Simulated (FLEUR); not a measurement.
## Energy of TiAl along an even scaling of the cell

System: TiAl (2 atoms in the cell).
Method: Kohn-Sham DFT of a periodic cell, BLYP, all-electron, no spin polarisation (FLEUR MaX-R8.1 (later development tree)).

The 5 runs differ only in the geometry, by an even scaling of the cell at fixed fractional positions. The structure derives from an entry of the Crystallography Open Database.

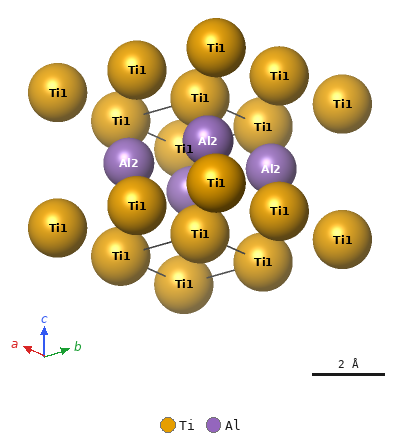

Figure 1. The structure of run 3 (spheres-only view of the cell of the calculation, repeated 2 × 2 × 1, seen at an oblique angle; atoms are numbered from 1 in the order of the input). An atom can appear more than once, as a periodic image.

### Input of run 3
```
<?xml version="1.0" encoding="UTF-8" standalone="no"?>
<fleurInput fleurInputVersion="0.39">
   <comment>
      TiAl                                                                                                
   </comment>
   <calculationSetup>
      <cutoffs Kmax="4.1" Gmax="12.7" GmaxXC="12.7" numbands="0"/>
      <scfLoop itmax="60" minDistance="0.00001" maxIterBroyd="15" imix="Anderson" alpha="0.05" precondParam="0.0" spinf="2.0" sdNocoIR="T"/>
      <coreElectrons ctail="T" frcor="F" kcrel="0" coretail_lmax="0"/>
      <xcFunctional name="LibXC" relativisticCorrections="F">
         <LibXCName exchange="gga_x_b88" correlation="gga_c_lyp"/>
      </xcFunctional>
      <magnetism jspins="1"/>
      <soc l_soc="F" theta="0.0" phi="0.0" spav="F"/>
      <expertModes spex="0" secvar="F"/>
      <geometryOptimization l_f="F" forcealpha="1.0" forcemix="BFGS" epsdisp="0.00001" epsforce="0.00001"/>
      <ldaU l_linMix="F" mixParam="0.05" spinf="1.0"/>
   </calculationSetup>
   <cell>
      <bzIntegration valenceElectrons="23.0" mode="hist" fermiSmearingEnergy="0.00183747">
         <kPointListSelection listName="default-1"/>
         <!-- k-points included here -->
         <xi:include xmlns:xi="http://www.w3.org/2001/XInclude" href="kpts.xml"> </xi:include>
      </bzIntegration>
      <!-- symmetry operations included here -->
      <xi:include xmlns:xi="http://www.w3.org/2001/XInclude" href="sym.xml"> </xi:include>
      <bulkLattice scale="1.0000000000">
         <bravaisMatrix>
            <row-1>    5.3617199333275796     0.0000000000000000     0.0000000000000000</row-1>
            <row-2>    0.0000000000000000     5.3617199333275796     0.0000000000000000</row-2>
            <row-3>    0.0000000000000000     0.0000000000000000     7.6705873123638595</row-3>
         </bravaisMatrix>
      </bulkLattice>
   </cell>
   <atomSpecies>
      <species name="Titanium (Ti)" element="Ti" atomicNumber="22">
         <mtSphere radius="2.41" gridPoints="819" logIncrement="0.015"/>
         <atomicCutoffs lmax="10" lnonsphr="10"/>
         <electronConfig flipSpins="F">
            <coreConfig>(1s1/2) (2s1/2) (2p1/2) (2p3/2)</coreConfig>
            <valenceConfig>(3s1/2) (3p1/2) (3p3/2) (4s1/2) (3d3/2) (3d5/2)</valenceConfig>
            <stateOccupation state="(3d3/2)" spinUp="0.400000" spinDown="0.400000"/>
            <stateOccupation state="(3d5/2)" spinUp="0.600000" spinDown="0.600000"/>
         </electronConfig>
         <energyParameters s="4" p="4" d="3" f="4"/>
         <lo type="SCLO" l="0" n="3" eDeriv="0"/>
         <lo type="SCLO" l="1" n="3" eDeriv="0"/>
         <lo type="SCLO" l="1" n="3" eDeriv="1"/>
         <lo type="SCLO" l="2" n="3" eDeriv="2"/>
         <lo type="SCLO" l="3" n="4" eDeriv="2"/>
      </species>
      <species name="Aluminum (Al)" element="Al" atomicNumber="13">
         <mtSphere radius="2.41" gridPoints="819" logIncrement="0.014"/>
         <atomicCutoffs lmax="10" lnonsphr="10"/>
         <electronConfig flipSpins="F">
            <coreConfig>(1s1/2)</coreConfig>
            <valenceConfig>(2s1/2) (2p1/2) (2p3/2) (3s1/2) (3p1/2) (3p3/2)</valenceConfig>
            <stateOccupation state="(3p1/2)" spinUp="0.166667" spinDown="0.166667"/>
            <stateOccupation state="(3p3/2)" spinUp="0.333333" spinDown="0.333333"/>
         </electronConfig>
         <energyParameters s="3" p="3" d="3" f="4"/>
         <lo type="SCLO" l="0" n="2" eDeriv="0"/>
         <lo type="SCLO" l="1" n="2" eDeriv="0"/>
         <lo type="SCLO" l="2" n="3" eDeriv="2"/>
         <lo type="SCLO" l="3" n="4" eDeriv="2"/>
      </species>
   </atomSpecies>
   <atomGroups>
      <atomGroup species="Titanium (Ti)">
         <relPos label="                   1">.0000000000 .0000000000 .0000000000</relPos>
         <force calculate="T" relaxXYZ="TTT"/>
      </atomGroup>
      <atomGroup species="Aluminum (Al)">
         <relPos label="                   2">1.000/2.000 1.000/2.000 1.000/2.000</relPos>
         <force calculate="T" relaxXYZ="TTT"/>
      </atomGroup>
   </atomGroups>
   <output dos="F" band="F" slice="F">
      <checks vchk="F" cdinf="F"/>
      <bandDOS minEnergy="-.5*Htr" maxEnergy="0.5*Htr" sigma="0.015" storeEVData="T"/>
      <vacuumDOS vacdos="F" integ="F" star="F" nstars="0" locx1="0.0" locy1="0.0" locx2="0.0" locy2="0.0" nstm="0" tworkf="0.0"/>
      <unfoldingBand unfoldBand="F" supercellX="1" supercellY="1" supercellZ="1"/>
      <plotting iplot="0" polar="F">
         <plot TwoD="T" vec1="  1.0  0.0  0.0" vec2="  0.0  1.0  0.0" vec3="  0.0  0.0  1.0" zero="  0.0  0.0  0.0" file="plot"/>
      </plotting>
      <chargeDensitySlicing numkpt="0" minEigenval="0.0" maxEigenval="0.0" nnne="0" pallst="F"/>
      <specialOutput eonly="F"/>
      <moessbauerParams electricFieldGradient="T" isomerShift="T" coreHyperfine="T" valenceHyperfine="T"/>
      <magneticCircularDichroism mcd="F" energyLo="-10.0" energyUp="0.0"/>
   </output>
  <!-- We include the file relax.xml here to enable relaxations (see documentation) -->
  <xi:include xmlns:xi="http://www.w3.org/2001/XInclude" href="relax.xml"> <xi:fallback/> </xi:include>
</fleurInput>
```

Command:
```bash
inpgen -f crystal.txt -profile fastHighL; fleur_MPI
```

Lattice vectors (Å) and fractional positions of run 3:
```
   2.837300    0.000000    0.000000
   0.000000    2.837300    0.000000
   0.000000    0.000000    4.059100
Ti  0.000000  0.000000  0.000000
Al  0.500000  0.500000  0.500000
```

Run 4 has the same physical settings and fractional positions; its lattice vectors (Å) are:
```
   2.874637    0.000000    0.000000
   0.000000    2.874637    0.000000
   0.000000    0.000000    4.112515
```

### Results, with one run withheld

| run | volume per atom (Å³) | free energy per atom, from the lowest run given (meV) |
| --- | --- | --- |
| 1 | 15.358 | 37.03 |
| 2 | 15.685 | 19.28 |
| 3 | 16.338 | 0.00 |
| 4 | 16.992 | ? |
| 5 | 17.319 | 4.67 |

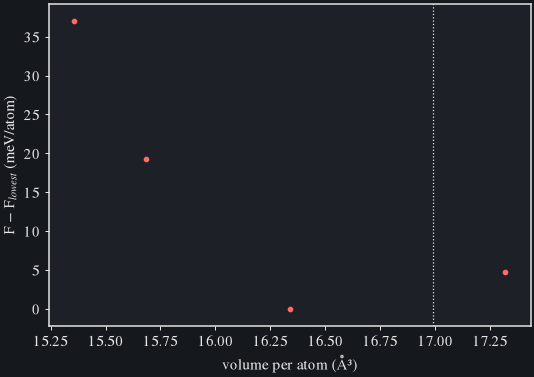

Figure 2. Free energy per atom of the runs given; the dotted line marks run 4.

Fit the runs given and predict run 4.

A quadratic polynomial in V^(−2/3) (the Birch–Murnaghan form), fitted to the 4 runs given, misses them by at most 0.02 meV per atom. With x = V^(−2/3) − 0.15654 Å⁻², it reads F = 3.5982 + 3551.7 x + 5.1756e+05 x² (meV per atom). At run 4 it gives −0.80 meV per atom, and the run itself gives −0.84. The fit has its minimum at 16.692 Å³ per atom, where V d²F/dV² gives 104 GPa. Cell shape and fractional positions are held, so this is the stiffness under even scaling; the relaxed bulk modulus wasn't computed.

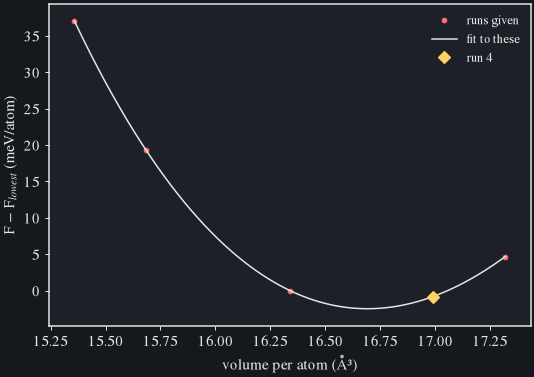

Figure 3. The fit and the withheld run.

### Output (run 4)
```
Welcome to FLEUR        (www.flapw.de)
      MaX-Release 8.1          (www.max-centre.eu)
 func_ids         131         106         131         106
The functional 'Becke 88' is an exchange functional, it belongs to the 'GGA' family and is defined in the reference(s):
[1] A. D. Becke.,  Phys. Rev. A 38, 3098 (1988)
The functional 'Lee, Yang & Parr' is a correlation functional, it belongs to the 'GGA' family and is defined in the reference(s):
[1] C. Lee, W. Yang, and R. G. Parr.,  Phys. Rev. B 37, 785 (1988)
[2] B. Miehlich, A. Savin, H. Stoll, and H. Preuss.,  Chem. Phys. Lett. 157, 200 (1989)
 Using same functional for VXC and EXC

 ========== k-point set info ==========
 Selected k-point list: default-1
 k-point list type: mesh
 9 x 9 x 7
 Number of k points: 60

 ------------Calculation Setup---------------------------
 Number of MPI-tasks      :            1
 Number of PE/node        :            1
 Number of OMP-threads    :            1
 Most efficient MPI parallelization for:
           1           2           3           4           5           6          10          12          15          20          30          60
 Additional eigenvalue parallelization possible
 Number of basis functions:          345
 Approximate size of matrices (H+S) per k-point:         0.002 GB
 --------------------------------------------------------

 Iteration:     1   Distance:      14.76364124 me/bohr^3

 Iteration:     2   Distance:      13.93494713 me/bohr^3

 Iteration:     3   Distance:       4.62686798 me/bohr^3

 Iteration:     4   Distance:       2.03567341 me/bohr^3

 Iteration:     5   Distance:       1.31156888 me/bohr^3

 Iteration:     6   Distance:       0.39662848 me/bohr^3

 Iteration:     7   Distance:       0.46017462 me/bohr^3

 Iteration:     8   Distance:       0.08068927 me/bohr^3

 Iteration:     9   Distance:       0.06755448 me/bohr^3

 Iteration:    10   Distance:       0.01390057 me/bohr^3

 Iteration:    11   Distance:       0.00178438 me/bohr^3

 Iteration:    12   Distance:       0.00078491 me/bohr^3

 Iteration:    13   Distance:       0.00025072 me/bohr^3

 Iteration:    14   Distance:       0.00012085 me/bohr^3

 Iteration:    15   Distance:       0.00001741 me/bohr^3

 Iteration:    16   Distance:       0.00001605 me/bohr^3

 Iteration:    17   Distance:       0.00000649 me/bohr^3

 ********************************************************************
 Run finished successfully
 Stop message:
   all done
 ********************************************************************
```

Time and hardware: 5 timed runs behind this (BLYP equation of state; inputs of 2 atoms) took 44 to 51 s of wall time each (median 45 s), on one thread of Arm Neoverse V2. The hosts were shared, so the times are rough.
